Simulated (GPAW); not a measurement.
## Cost against accuracy in the optics of CdF2

Aim: to see which settings the spectrum of CdF2 depends on, and what each costs.

Program: GPAW 26.7.0. Level of theory: DFT, PBE, plane-wave PAW (GPAW data sets), scalar-relativistic, RPA, optical limit. Results are calculated unless marked as measured.

### 1. Set-up

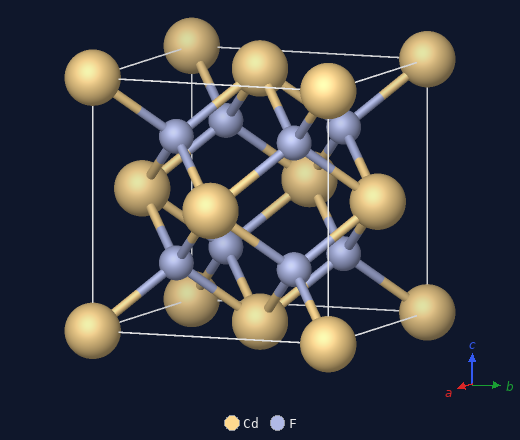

The cell as given, slightly off an axis (cadmium orange, fluorine light blue). This picture shows the conventional cell, with its axes. Some periodic images of atoms are drawn too.

### 2. Ground state

First the ground state: is it a metal or has it a gap?

This step: DFT, PBE, plane-wave PAW (GPAW data sets), scalar-relativistic, ground state (GPAW 26.7.0).

gs.py reads:

```python
from ase import Atoms
from ase.dft.bandgap import bandgap
from gpaw import GPAW, PW, FermiDirac

atoms = Atoms(['Cd', 'F', 'F'],
              cell=[[0.000000000000, 2.694000000000, 2.694000000000],
                    [2.694000000000, 0.000000000000, 2.694000000000],
                    [2.694000000000, 2.694000000000, 0.000000000000]],
              scaled_positions=[[0.000000000000, 0.000000000000, 0.000000000000],
                                [0.750000000000, 0.750000000000, 0.750000000000],
                                [0.250000000000, 0.250000000000, 0.250000000000]],
              pbc=[True, True, True])
atoms.calc = GPAW(mode=PW(500), xc='PBE', kpts={'size': (7, 7, 7), 'gamma': True},
                  occupations=FermiDirac(0.05), maxiter=150, txt='gs.txt')
print('energy (eV)', atoms.get_potential_energy())
print('Fermi level (eV)', atoms.calc.get_fermi_level())
print('valence electrons', atoms.calc.get_number_of_electrons())
print('gap (eV)', bandgap(atoms.calc, output=None)[0])
print('direct gap (eV)', bandgap(atoms.calc, direct=True, output=None)[0])
atoms.calc.write('gs.gpw')
```

Started as:

```
> OMP_NUM_THREADS=1 python gs.py
```

Numbers of over 12 decimals in the logs are rounded to 6 here.

The program printed:

```text
__  _  _
 | _ |_)|_||  |
 |__||  | ||/\| - 26.7.0

Versions:
  Python: 3.12.14
  ASE:    3.29.0
  Numpy:  2.5.5
  Scipy:  1.18.1
  Libxc:  7.0.0

Input parameters:
  mode=PW(ecut=500.0),
  kpts=MonkhorstPack(size=(7, 7, 7), gamma=True),
  maxiter=150,
  occupations=Occupations(name='fermi-dirac', width=0.05, fixmagmom=False),
  xc=XC(name='PBE')

Diagonalizing LCAO Hamiltonian
Converting LCAO to pw mode

[...]
|         15 |        14.527 |     0.000 |
|         16 |        14.527 |     0.000 |

Gap: 3.127 eV
Transition (v -> c):
  (s=0, k=9, n=12, [0.43, 0.29, -0.29]) -> (s=0, k=0, n=13, [0.00, 0.00, 0.00])
Direct/indirect transitions are different
Direct gap: 3.533 eV
Transition at: (s=0, k=0, n=12, [0.00, 0.00, 0.00])

--- standard output ---
energy (eV) -10.761612
Fermi level (eV) 2.886481
valence electrons 26.0
gap (eV) 3.126815
direct gap (eV) 3.532927
[key lines of the parts left out:]
Converged in 8 steps
Free energy:     -10.761612
dipole moment: (-17.348600, -17.348600, -17.348600)  # |e|*Ang
```

Run time: 5 s. Hardware: 1 thread of Arm Neoverse V2, shared host; peak memory 0.14 GiB.

Read-outs, printed or worked out from the files:

- energy: -10.76 eV
- Fermi energy: 2.886 eV
- gap on the k-mesh: 3.127 eV
- direct gap on the mesh: 3.533 eV
- electrons: 26

There is a gap, 3.13 eV on this mesh (points off the mesh can give less), so no carriers' term is needed.

### 3. Bands for the response

The response needs many more empty bands than the density does.

This step: DFT, PBE, plane-wave PAW (GPAW data sets), scalar-relativistic, bands at fixed density (GPAW 26.7.0).

nscf.py reads:

```python
from ase.dft.bandgap import bandgap
from gpaw import GPAW, FermiDirac

calc = GPAW('gs.gpw').fixed_density(kpts={'size': (16, 16, 16), 'gamma': True}, nbands=40, convergence={'bands': 34},
                                    occupations=FermiDirac(0.001), txt='nscf.txt')
print('gap (eV)', bandgap(calc, output=None)[0])
print('direct gap (eV)', bandgap(calc, direct=True, output=None)[0])
print('top band over the Fermi level (eV)', min(calc.get_eigenvalues(kpt=k)[33] for k in range(len(calc.get_ibz_k_points()))) - calc.get_fermi_level())
calc.write('full.gpw', mode='all')
```

Started as:

```
> OMP_NUM_THREADS=1 python nscf.py
```

The program printed:

```text
Diagonalizing LCAO Hamiltonian
Converting LCAO to pw mode
convergence criteria:
- Maximum integral of absolute [eigenst]ate change: 4e-08 eV^2 / valence electron
maximum number of iterations: 150

SCF iterations
|iter     |      energy | eigst |  dens |
|iter:   1||             | +3.26 |       |
|iter:   2||             | +1.70 |       |
|iter:   3||             | +0.66 |       |
[...]
|iter:  12||             | -6.18 |       |
|iter:  13||             | -6.85 |       |
|iter:  14||             | -7.40c|       |
SCF steps: 14
  __  _  _
 | _ |_)|_||  |
 |__||  | ||/\| - 26.7.0

Versions:
  Python: 3.12.14
  ASE:    3.29.0
  Numpy:  2.5.5
  Scipy:  1.18.1
  Libxc:  7.0.0

Input parameters:
  mode=PW(ecut=500.0),
  convergence={'bands': 34},
  gpts=array([20, 20, 20]),
  kpts=MonkhorstPack(size=(16, 16, 16), gamma=True),
  maxiter=150,
  nbands=40,
  occupations=Occupations(name='fermi-dirac', width=0.001, fixmagmom=False),
  parallel={},
  xc=XC(name='PBE')

--- standard output ---
gap (eV) 3.070354
direct gap (eV) 3.532927
top band over the Fermi level (eV) 34.351329
```

It took 96 s on 1 thread; peak memory 0.27 GiB.

This step gave:

```
gap on the k-mesh : 3.070 eV
```

### 4. Dielectric function, RPA

Local fields let the induced charge screen the field inside the cell, which as a rule lowers ε, most along directions where the density is uneven.

This step: DFT, PBE, plane-wave PAW (GPAW data sets), scalar-relativistic, RPA, optical limit (GPAW 26.7.0).

df.py reads:

```python
from gpaw.response.df import DielectricFunction

df = DielectricFunction('full.gpw', frequencies={'type': 'nonlinear', 'domega0': 0.03, 'omega2': 8},
                        ecut=50,
                        eta=0.15,
                        nbands=34,
                        txt='df.txt')
for direction in ['x']:
    df.get_dielectric_function(xc='RPA', direction=direction, filename=f'df_{direction}.csv')
```

Started as:

```
> OMP_NUM_THREADS=1 python df.py
```

The program printed:

```text
Using integrator: PointIntegrator
NonLinearFrequencyDescriptor(from 0.000 to 61.014 eV, 490 points)
Nonperiodic BCs:  [False False False]
Using integrator: PointIntegrator
NonLinearFrequencyDescriptor(from 0.000 to 61.014 eV, 490 points)
Nonperiodic BCs:  [False False False]

Calculating chi0 body with:
    Ground state adapter containing:
    Number of spins: 1
    Number of kpoints: 4096
    Number of irreducible kpoints: 145
    Number of completely occupied states: 13
    Number of partially occupied states: 13

    Linear response parametrization:
    q_c: [0.0, 0.0, 0.0]
[...]
Calculating chi0 optical extensions with:
    Ground state adapter containing:
    Number of spins: 1
    Number of kpoints: 4096
    Number of irreducible kpoints: 145
    Number of completely occupied states: 13
    Number of partially occupied states: 13

    Linear response parametrization:
    Number of frequency points: 490
    Planewave cutoff: 50.0
    Number of bands: 34
    Number of planewaves: 27
    Broadening (eta): 0.15
Integrating chi0 head and wings.

Symmetries of q_c:
    Direct symmetries (Uq -> q): 48
    Indirect symmetries (TUq -> q): 0
In total 48 allowed symmetries.

145 groups of equivalent kpoints. 96.4599609375% reduction.

Integral kind: spectral function wings
```

Elapsed: 13 s, on 1 thread; peak memory 0.24 GiB.

Read-outs, printed or worked out from the files:

- electronic dielectric constant ε∞, mean over x, y and z (by symmetry where fewer were run): 2.630
- main peak of Im epsilon, first axis: 10.28 eV

The Im ε, E ∥ x has structure finer than the step of the table below, so its rows give means over 1 eV, whole bins alone (the curve runs from 0 to 19.9 eV). Peaks (eV: height): 6.7: 1.39, 10.3: 2.60, 12.4: 2.18, 13.8: 2.39.

Values under the direct gap are tails of Lorentzian lines. Table of Im ε, E ∥ x by photon energy; means over each step:

| photon energy (eV) | Im ε, E ∥ x |
| --- | --- |
| 1 | 0.00712 |
| 2 | 0.0175 |
| 3 | 0.0450 |
| 4 | 0.376 |
| 5 | 1.02 |
| 6 | 1.21 |
| 7 | 1.29 |
| 8 | 1.13 |
| 9 | 1.23 |
| 10 | 2.12 |
| 11 | 1.52 |
| 12 | 1.63 |
| 13 | 1.73 |
| 14 | 2.25 |
| 15 | 1.54 |
| 16 | 1.01 |
| 17 | 0.740 |
| 18 | 0.884 |
| 19 | 0.806 |

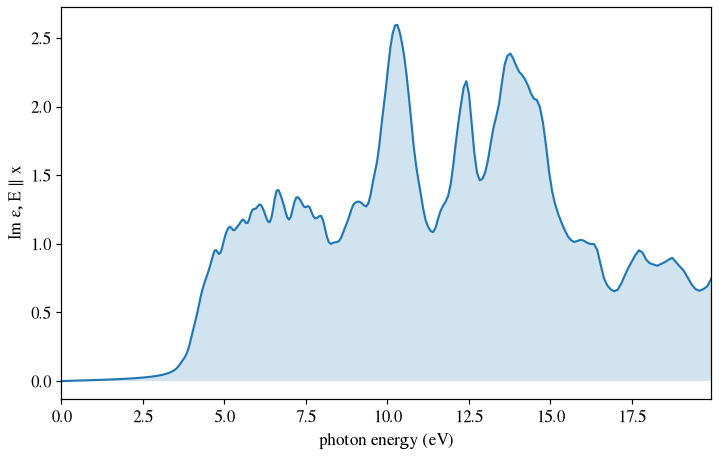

Im ε, E ∥ x against photon energy.

### 5. Broadening, 0.3 eV

The broadening is typed; it stands in for lifetimes and for the finite mesh, and it sets peak heights.

df.py, as its differences from that of step 4:

```diff
@@ -4,3 +4,3 @@
                         ecut=50,
-                        eta=0.15,
+                        eta=0.3,
                         nbands=34,
```

Started as:

```
> OMP_NUM_THREADS=1 python df.py
```

The program printed:

```text
Using integrator: PointIntegrator
NonLinearFrequencyDescriptor(from 0.000 to 61.014 eV, 490 points)
Nonperiodic BCs:  [False False False]
Using integrator: PointIntegrator
NonLinearFrequencyDescriptor(from 0.000 to 61.014 eV, 490 points)
Nonperiodic BCs:  [False False False]

Calculating chi0 body with:
    Ground state adapter containing:
    Number of spins: 1
    Number of kpoints: 4096
    Number of irreducible kpoints: 145
    Number of completely occupied states: 13
    Number of partially occupied states: 13

    Linear response parametrization:
    q_c: [0.0, 0.0, 0.0]
[...]
Calculating chi0 optical extensions with:
    Ground state adapter containing:
    Number of spins: 1
    Number of kpoints: 4096
    Number of irreducible kpoints: 145
    Number of completely occupied states: 13
    Number of partially occupied states: 13

    Linear response parametrization:
    Number of frequency points: 490
    Planewave cutoff: 50.0
    Number of bands: 34
    Number of planewaves: 27
    Broadening (eta): 0.3
Integrating chi0 head and wings.

Symmetries of q_c:
    Direct symmetries (Uq -> q): 48
    Indirect symmetries (TUq -> q): 0
In total 48 allowed symmetries.

145 groups of equivalent kpoints. 96.4599609375% reduction.

Integral kind: spectral function wings
```

The job ended after 12 s (1 thread; peak memory 0.24 GiB).

Read-outs, printed or worked out from the files:

```
electronic dielectric constant ε∞, mean over x, y and z (by symmetry where fewer were run) : 2.629
```

The Im ε has structure finer than the step of the table below, so its rows give means over 1 eV, whole bins alone (the curve runs from 0 to 19.9 eV). Peaks (eV: height): base run 6.7: 1.39, 10.3: 2.60, 12.4: 2.18, 13.8: 2.39; broadening, 0.3 eV 10.3: 2.24, 12.4: 1.88, 13.8: 2.17.

The runs together. Table of Im ε by photon energy; means over each step:

| photon energy (eV) | base run | broadening, 0.3 eV |
| --- | --- | --- |
| 1 | 0.00712 | 0.0142 |
| 2 | 0.0175 | 0.0347 |
| 3 | 0.0450 | 0.0864 |
| 4 | 0.376 | 0.407 |
| 5 | 1.02 | 0.960 |
| 6 | 1.21 | 1.18 |
| 7 | 1.29 | 1.25 |
| 8 | 1.13 | 1.15 |
| 9 | 1.23 | 1.26 |
| 10 | 2.12 | 1.95 |
| 11 | 1.52 | 1.56 |
| 12 | 1.63 | 1.58 |
| 13 | 1.73 | 1.75 |
| 14 | 2.25 | 2.09 |
| 15 | 1.54 | 1.52 |
| 16 | 1.01 | 1.03 |
| 17 | 0.740 | 0.799 |
| 18 | 0.884 | 0.875 |
| 19 | 0.806 | 0.811 |

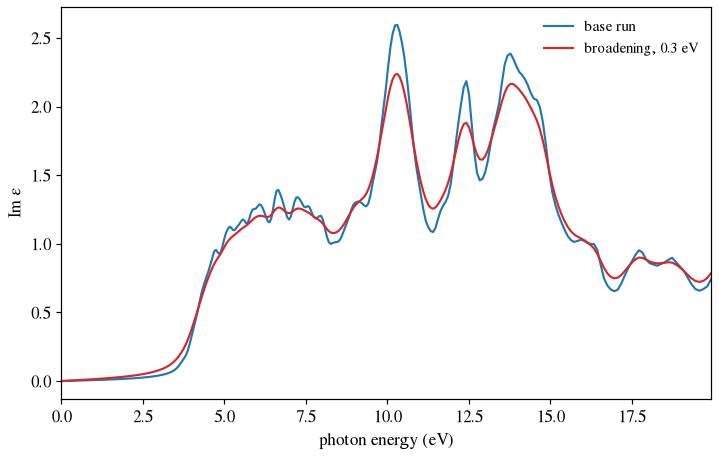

Im ε against photon energy.

ε∞ stays at 2.63 and the main peak stays at 10.3 eV, at about the same cost with the bands' step included (this step alone took 12 s, against 13 s).

### 6. Fewer bands

Against step 4, at the same geometry, the band count changes.

How many empty bands does the window need?

df.py, as its differences from that of step 5:

```diff
@@ -4,4 +4,4 @@
                         ecut=50,
-                        eta=0.3,
-                        nbands=34,
+                        eta=0.15,
+                        nbands=20,
                         txt='df.txt')
```

Started as:

```
> OMP_NUM_THREADS=1 python df.py
```

The program printed:

```text
Using integrator: PointIntegrator
NonLinearFrequencyDescriptor(from 0.000 to 42.921 eV, 445 points)
Nonperiodic BCs:  [False False False]
Using integrator: PointIntegrator
NonLinearFrequencyDescriptor(from 0.000 to 42.921 eV, 445 points)
Nonperiodic BCs:  [False False False]

Calculating chi0 body with:
    Ground state adapter containing:
    Number of spins: 1
    Number of kpoints: 4096
    Number of irreducible kpoints: 145
    Number of completely occupied states: 13
    Number of partially occupied states: 13

    Linear response parametrization:
    q_c: [0.0, 0.0, 0.0]
[...]
Calculating chi0 optical extensions with:
    Ground state adapter containing:
    Number of spins: 1
    Number of kpoints: 4096
    Number of irreducible kpoints: 145
    Number of completely occupied states: 13
    Number of partially occupied states: 13

    Linear response parametrization:
    Number of frequency points: 445
    Planewave cutoff: 50.0
    Number of bands: 20
    Number of planewaves: 27
    Broadening (eta): 0.15
Integrating chi0 head and wings.

Symmetries of q_c:
    Direct symmetries (Uq -> q): 48
    Indirect symmetries (TUq -> q): 0
In total 48 allowed symmetries.

145 groups of equivalent kpoints. 96.4599609375% reduction.

Integral kind: spectral function wings
```

It took 7.3 s on 1 thread; peak memory 0.24 GiB.

This step gave:

```
electronic dielectric constant ε∞, mean over x, y and z (by symmetry where fewer were run) : 2.458
```

The runs together. Table of Im ε by photon energy; read off at these points:

| photon energy (eV) | base run | fewer bands |
| --- | --- | --- |
| 0.0 | 0 | 0 |
| 1.0 | 0.00701 | 0.00693 |
| 2.0 | 0.0170 | 0.0169 |
| 3.0 | 0.0408 | 0.0404 |
| 4.0 | 0.330 | 0.328 |
| 5.0 | 1.04 | 1.03 |
| 6.0 | 1.27 | 1.25 |
| 6.7 | 1.37 | 1.36 |
| 7.0 | 1.18 | 1.17 |
| 8.0 | 1.19 | 1.17 |
| 9.0 | 1.30 | 1.29 |
| 10.0 | 2.24 | 2.25 |
| 10.3 | 2.59 | 2.61 |
| 11.0 | 1.40 | 1.41 |
| 12.0 | 1.54 | 1.56 |
| 12.4 | 2.17 | - |
| 13.0 | 1.52 | - |
| 13.8 | 2.38 | - |
| 14.0 | 2.27 | - |
| 15.0 | 1.46 | - |
| 16.0 | 1.02 | - |
| 17.0 | 0.659 | - |
| 17.7 | 0.948 | - |
| 18.0 | 0.870 | - |
| 19.0 | 0.827 | - |

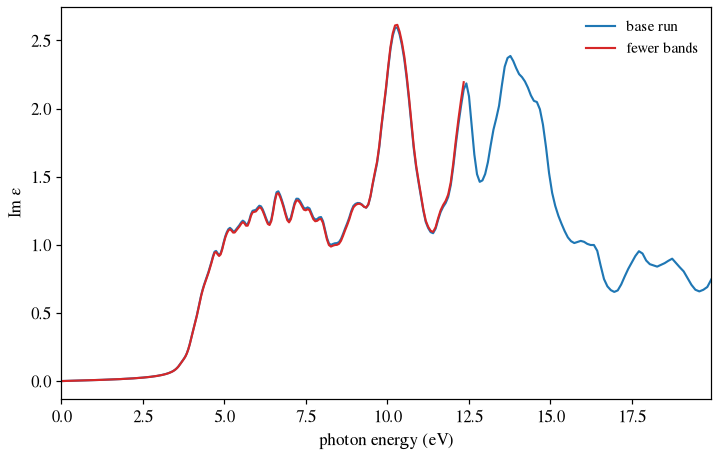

Im ε against photon energy.

ε∞ goes from 2.63 to 2.46 and the main peak stays at 10.3 eV, at about the same cost with the bands' step included (this step alone took 7.3 s, against 13 s).

### 7. Scissors of 2 eV

A scissors shift moves all empty bands up rigidly, as a cheap stand-in for the quasiparticle correction.

df.py, as its differences from that of step 6:

```diff
@@ -5,3 +5,4 @@
                         eta=0.15,
-                        nbands=20,
+                        nbands=34,
+                        eshift=2,
                         txt='df.txt')
```

Started as:

```
> OMP_NUM_THREADS=1 python df.py
```

The program printed:

```text
Using integrator: PointIntegrator
NonLinearFrequencyDescriptor(from 0.000 to 61.014 eV, 490 points)
Nonperiodic BCs:  [False False False]
Using integrator: PointIntegrator
NonLinearFrequencyDescriptor(from 0.000 to 61.014 eV, 490 points)
Nonperiodic BCs:  [False False False]

Calculating chi0 body with:
    Ground state adapter containing:
    Number of spins: 1
    Number of kpoints: 4096
    Number of irreducible kpoints: 145
    Number of completely occupied states: 13
    Number of partially occupied states: 13

    Linear response parametrization:
    q_c: [0.0, 0.0, 0.0]
[...]
Calculating chi0 optical extensions with:
    Ground state adapter containing:
    Number of spins: 1
    Number of kpoints: 4096
    Number of irreducible kpoints: 145
    Number of completely occupied states: 13
    Number of partially occupied states: 13

    Linear response parametrization:
    Number of frequency points: 490
    Planewave cutoff: 50.0
    Number of bands: 34
    Number of planewaves: 27
    Broadening (eta): 0.15
Integrating chi0 head and wings.

Symmetries of q_c:
    Direct symmetries (Uq -> q): 48
    Indirect symmetries (TUq -> q): 0
In total 48 allowed symmetries.

145 groups of equivalent kpoints. 96.4599609375% reduction.

Integral kind: spectral function wings
```

Run time: 13 s. Hardware: 1 thread; peak memory 0.24 GiB.

Read-outs, printed or worked out from the files:

```
electronic dielectric constant ε∞, mean over x, y and z (by symmetry where fewer were run) : 2.366
main peak of Im epsilon, first axis                                                        : 12.27 eV
```

The Im ε has structure finer than the step of the table below, so its rows give means over 1 eV, whole bins alone (the curve runs from 0 to 19.9 eV). Peaks (eV: height): base run 6.7: 1.39, 10.3: 2.60, 12.4: 2.18, 13.8: 2.39; scissors of 2 eV 8.6: 1.39, 12.3: 2.60, 14.4: 2.18, 15.7: 2.39.

The runs together. The Im ε by photon energy; means over each step:

| photon energy (eV) | base run | scissors of 2 eV |
| --- | --- | --- |
| 1 | 0.00712 | 0.00315 |
| 2 | 0.0175 | 0.00685 |
| 3 | 0.0450 | 0.0120 |
| 4 | 0.376 | 0.0212 |
| 5 | 1.02 | 0.0480 |
| 6 | 1.21 | 0.378 |
| 7 | 1.29 | 1.02 |
| 8 | 1.13 | 1.22 |
| 9 | 1.23 | 1.29 |
| 10 | 2.12 | 1.13 |
| 11 | 1.52 | 1.23 |
| 12 | 1.63 | 2.13 |
| 13 | 1.73 | 1.52 |
| 14 | 2.25 | 1.63 |
| 15 | 1.54 | 1.74 |
| 16 | 1.01 | 2.25 |
| 17 | 0.740 | 1.54 |
| 18 | 0.884 | 1.01 |
| 19 | 0.806 | 0.743 |

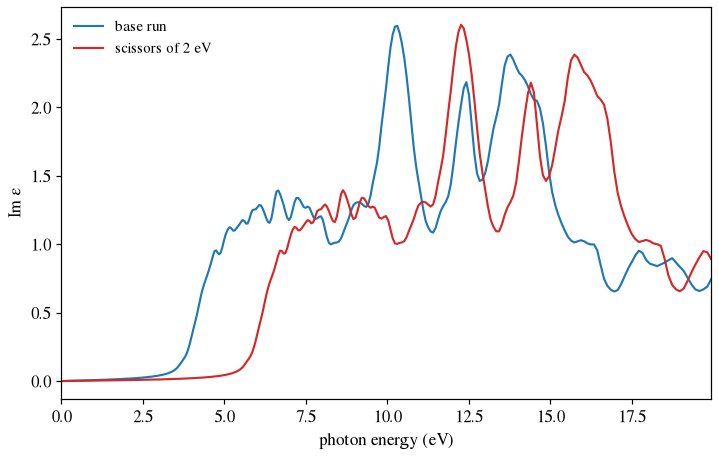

Im ε against photon energy.

ε∞ goes from 2.63 to 2.37 and the main peak goes from 10.3 to 12.3 eV, at about the same cost with the bands' step included (this step alone took 13 s, against 13 s).

### 8. Coarser mesh, 8×8×8

A change of the response mesh tests the sum over the zone.

This step: DFT, PBE, plane-wave PAW (GPAW data sets), scalar-relativistic, bands at fixed density (GPAW 26.7.0).

nscf.py, as its differences from that of step 3:

```diff
@@ -3,3 +3,3 @@
 
-calc = GPAW('gs.gpw').fixed_density(kpts={'size': (16, 16, 16), 'gamma': True}, nbands=40, convergence={'bands': 34},
+calc = GPAW('gs.gpw').fixed_density(kpts={'size': (8, 8, 8), 'gamma': True}, nbands=40, convergence={'bands': 34},
                                     occupations=FermiDirac(0.001), txt='nscf.txt')
```

Started as:

```
> OMP_NUM_THREADS=1 python nscf.py
```

The program printed:

```text
Diagonalizing LCAO Hamiltonian
Converting LCAO to pw mode
convergence criteria:
- Maximum integral of absolute [eigenst]ate change: 4e-08 eV^2 / valence electron
maximum number of iterations: 150

SCF iterations
|iter     |      energy | eigst |  dens |
|iter:   1||             | +3.26 |       |
|iter:   2||             | +1.70 |       |
|iter:   3||             | +0.66 |       |
[...]
|iter:  13||             | -6.86 |       |
|iter:  14||             | -7.39 |       |
|iter:  15||             | -7.69c|       |
SCF steps: 15
  __  _  _
 | _ |_)|_||  |
 |__||  | ||/\| - 26.7.0

Versions:
  Python: 3.12.14
  ASE:    3.29.0
  Numpy:  2.5.5
  Scipy:  1.18.1
  Libxc:  7.0.0

Input parameters:
  mode=PW(ecut=500.0),
  convergence={'bands': 34},
  gpts=array([20, 20, 20]),
  kpts=MonkhorstPack(size=(8, 8, 8), gamma=True),
  maxiter=150,
  nbands=40,
  occupations=Occupations(name='fermi-dirac', width=0.001, fixmagmom=False),
  parallel={},
  xc=XC(name='PBE')

--- standard output ---
gap (eV) 3.070354
direct gap (eV) 3.532927
top band over the Fermi level (eV) 34.351329
```

The job ended after 21 s (1 thread; peak memory 0.16 GiB).

Against step 3 (now k-mesh 8×8×8), the gap on the k-mesh stays at 3.07 eV.

[end of part 1 of 2]

[Machine, clock and banner lines and Python warnings are left out of the logs.]

[Logs are printed without paths, hosts, clocks, repeated set-up lines and the standing remarks that a program may print on its own settings, such as how far it seeks lower states.]

[Hosts, paths, dates, database ids (printed as entryN), source tags and the programs' standing remarks are cut or masked in the printed files.]
